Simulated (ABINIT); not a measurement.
# Beyond one shot: CsH (Fm-3m), part 4 of 4

Wanted: G0W0 and self-consistent gaps of CsH (Fm-3m), with the cost of the cycles.

ABINIT 10.8.3; LDA and many-body steps on it, plane waves. Known limits of the many-body steps: not at the basis limit; no spin-orbit coupling.

So far. Step 20 (QSGW, cycle 6): Against the cycle before, the gap moves by +0.030 eV.

The database entry behind the starting cell differs from later determinations by our own check (0.1 to 0.3 % short, probably kX units), so it need not match the best structure at ambient conditions.

## Step 22: Screening, 4×4×4 mesh, 31 bands, screening to 87.1 eV

This step: RPA screening on LDA from quasiparticle energies and orbitals, plane waves, norm-conserving pseudopotentials.

Input file run.abi:

```
acell 3*1.0 Angstrom
rprim 
  -0.000000000000 3.188000000000 3.188000000000
  3.188000000000 -0.000000000000 3.188000000000
  3.188000000000 3.188000000000 -0.000000000000
ntypat 2
znucl 55 1
natom 2
typat 1 2
xred 
  0.000000000000 0.000000000000 0.000000000000
  0.500000000000 0.500000000000 0.500000000000
pp_dirpath "pseudos"
pseudos "Cs.upf, H.upf"
ecut 31
ngkpt 4 4 4
nshiftk 1
shiftk 0 0 0
kptopt 1
chksymbreak 0
istwfk *1
occopt 1
irdwfk 1
optdriver 3
nband 31
ecuteps 3.2
inclvkb 2
awtr 1
symchi 1
irdqps 1
gwcalctyp 28
nqptdm 7
qptdm 
  0.2500000000 0.0000000000 0.0000000000
  0.5000000000 0.0000000000 0.0000000000
  0.2500000000 0.2500000000 0.0000000000
  0.5000000000 0.2500000000 0.0000000000
  -0.2500000000 0.2500000000 0.0000000000
  0.5000000000 0.5000000000 0.0000000000
  -0.2500000000 0.5000000000 0.2500000000
indata_prefix "in"
outdata_prefix "out"
tmpdata_prefix "tmp"
```

Input file mrgscr.stdin:

```
2
merged
q0_SCR
out_SCR
1
```

Command:

```sh
> OMP_NUM_THREADS=1 mpirun -n 4 abinit run.abi > log; mrgscr < mrgscr.stdin
```

Numbers of over 12 decimals in the logs are rounded to 6 here.

Output:

```text
.Version 10.8.3 of ABINIT. v10.8.2 released Aug 2026.

 Symmetries : space group Fm -3 m (#225); Bravais cF (face-center cubic)
[... echo of the input left out ...]
== DATASET  1 ==================================================================
-   mpi_nproc: 4, omp_nthreads: 1 (-1 if OMP is not activated)

--- !DatasetInfo
iteration_state: {dtset: 1, }
dimensions: {natom: 2, nkpt: 8, mband: 31, nsppol: 1, nspinor: 1, nspden: 1, mpw: 3647, }
cutoff_energies: {ecut:  31.0, pawecutdg:  -1.0, }
[...]
q-point number  1        q = ( 0.250000, 0.000000, 0.000000) [r.l.u.]
--------------------------------------------------------------------------------
[... chi0 elements left out ...]
  Average fulfillment of the sum rule on Im[epsilon] for q-point    2 :    108.34  [%]

--------------------------------------------------------------------------------
  q-point number  2        q = ( 0.500000, 0.000000, 0.000000) [r.l.u.]
--------------------------------------------------------------------------------
[... chi0 elements left out ...]
  Average fulfillment of the sum rule on Im[epsilon] for q-point    3 :     90.26  [%]

 [... 5 further q-points ...]
```

Elapsed: 4.2 s, on 4 MPI ranks of Arm Neoverse V1, shared host; peak memory 0.43 GiB.

Numbers from this step:

```
plasma frequency                    : 14.59 eV
plane waves in the screening matrix : 113
```

This screening reads the quasiparticle levels of the cycle before.

## Step 23: QSGW, cycle 7

This step: QSGW on LDA, plane waves, norm-conserving pseudopotentials.

run.abi, as its differences from that of step 22:

```diff
@@ -23,12 +23,10 @@
 irdwfk 1
-optdriver 3
+optdriver 4
 nband 31
-ecuteps 3.2
-inclvkb 2
-awtr 1
-symchi 1
-irdqps 1
 gwcalctyp 28
-nqptdm 7
-qptdm 
+ecutsigx 31
+symsigma 0
+nkptgw 8
+kptgw 
+  0.0000000000 0.0000000000 0.0000000000
   0.2500000000 0.0000000000 0.0000000000
@@ -40,2 +38,15 @@
   -0.2500000000 0.5000000000 0.2500000000
+bdgw 
+  1 11
+  1 11
+  1 11
+  1 11
+  1 11
+  1 11
+  1 11
+  1 11
+ecuteps 3.2
+irdscr 1
+ppmodel 1
+irdqps 1
 indata_prefix "in"
```

Command:

```sh
> OMP_NUM_THREADS=1 mpirun -n 4 abinit run.abi > log
```

Output:

```text
.Version 10.8.3 of ABINIT. v10.8.2 released Aug 2026.

 Symmetries : space group Fm -3 m (#225); Bravais cF (face-center cubic)
[... echo of the input left out ...]
== DATASET  1 ==================================================================
-   mpi_nproc: 4, omp_nthreads: 1 (-1 if OMP is not activated)

--- !DatasetInfo
iteration_state: {dtset: 1, }
dimensions: {natom: 2, nkpt: 8, mband: 31, nsppol: 1, nspinor: 1, nspden: 1, mpw: 3647, }
cutoff_energies: {ecut:  31.0, pawecutdg:  -1.0, }
[...]
.  kptgw no:  3; Maximum DeltaE = (   0.386   0.246) for band index:  1
[...]
.  kptgw no:  7; Maximum DeltaE = (   0.420   0.579) for band index:  1
.  kptgw no:  8; Maximum DeltaE = (  -0.297   0.323) for band index:  1

== END DATASET(S) ==============================================================
================================================================================

 -outvars: echo values of variables after computation  --------
           etotal      0.0000000000E+00
            nband          31
             nkpt           8
          spgroup         225
 [... the other variables as echoed above ...]

 Calculation completed.
```

The job ended after 31 s (4 MPI ranks; peak memory 1.1 GiB; 2.1 min of CPU time).

Numbers from this step:

- quasiparticle gap on the mesh: 5 eV
- gap of the density functional on the mesh: 1.956 eV
- k of the valence top: 0.5, 0, 0
- k of the conduction bottom: 0.5, 0, 0
- least direct quasiparticle gap on the computed points: 5 eV

Against the cycle before, the gap moves by −0.005 eV.

## Step 24: The runs together

Times are wall times on 4 MPI ranks of Arm Neoverse V1, shared host, good to a factor of about two. A run's time includes the screening step that it read.

| run | mesh | bands | screening cutoff (eV) | DFT gap (eV) | gap on the mesh (eV) | direct (eV) | ε∞ used | time |
| --- | --- | --- | --- | --- | --- | --- | --- | --- |
| G0W0 | 4×4×4 | 31 | 87.1 | 1.956 | 3.947 | 3.947 | 3.24 | 8.4 s |
| QSGW, cycle 1 | 4×4×4 | 31 | 87.1 | 1.956 | 4.420 | 4.420 | 3.24 | 36 s |
| QSGW, cycle 2 | 4×4×4 | 31 | 87.1 | 1.956 | 4.889 | 4.889 | 2.52 | 38 s |
| QSGW, cycle 3 | 4×4×4 | 31 | 87.1 | 1.956 | 4.969 | 4.969 | 2.44 | 38 s |
| QSGW, cycle 4 | 4×4×4 | 31 | 87.1 | 1.956 | 5.020 | 5.020 | 2.43 | 38 s |
| QSGW, cycle 5 | 4×4×4 | 31 | 87.1 | 1.956 | 4.975 | 4.975 | 2.43 | 39 s |
| QSGW, cycle 6 | 4×4×4 | 31 | 87.1 | 1.956 | 5.005 | 5.005 | 2.43 | 38 s |
| QSGW, cycle 7 | 4×4×4 | 31 | 87.1 | 1.956 | 5.000 | 5.000 | 2.42 | 38 s |

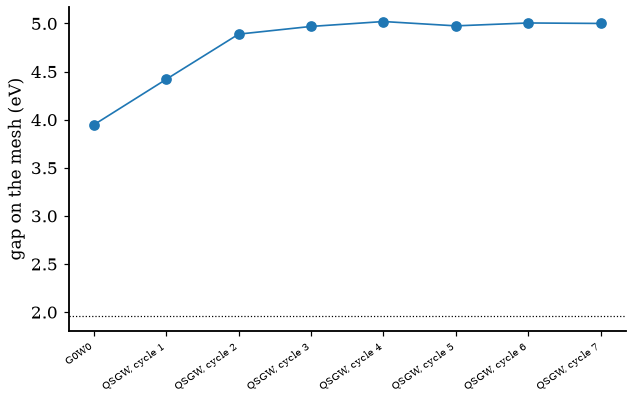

The gap through the cycles; the dotted line is the starting gap.

## Step 25: What came out

| Property | Result |
| --- | --- |
| G0W0 | 3.947 eV |
| QSGW, cycle 1 | 4.420 eV |
| QSGW, cycle 2 | 4.889 eV |
| QSGW, cycle 3 | 4.969 eV |
| QSGW, cycle 4 | 5.020 eV |
| QSGW, cycle 5 | 4.975 eV |
| QSGW, cycle 6 | 5.005 eV |
| QSGW, cycle 7 | 5.000 eV |
| known limits | not at the basis limit; no spin-orbit coupling |

**Reading.** Only the bands that the input lists are updated; the others, empty or deep, keep the functional's energies or take a rigid shift. QSGW ends at 5.00 eV, +1.05 eV from G0W0, after 7 cycles that took 4.3 min beside the first screening; the last moved the gap by 0.005 eV. Bands and cutoff are finite, so the gap is not at the basis limit. The miss can reach some tenths of an eV and take either sign; the mesh is an error of its own. In the updated screening the q = 0 part is built from Kohn-Sham bands under a rigid shift, the other q from the quasiparticle levels. The many-body steps are scalar-relativistic: spin-orbit coupling is not in them.

[Paths, hosts, dates, memory and timing lines, banners, echoed tables and standing remarks are left out of the program output.]

[Logs are printed without paths, hosts, clocks, repeated set-up lines and the standing remarks that a program may print on its own settings, such as how far it seeks lower states.]

[Runs of the session that timed out or met a known fault of the program may be left out.]

[Hosts, paths, dates, database ids (printed as entryN), source tags and the programs' standing remarks are cut or masked in the printed files.]

[G0W0 gaps are taken among the corrected bands and points alone; a level outside them can change the order at an edge.]

[Where the unnamed code stands beside ABINIT at settings called matched, ABINIT's density can come from a denser mesh and the files from another edition; pairs whose starting gaps differed by over 0.03 eV were left out, so agreement reads better than it is.]
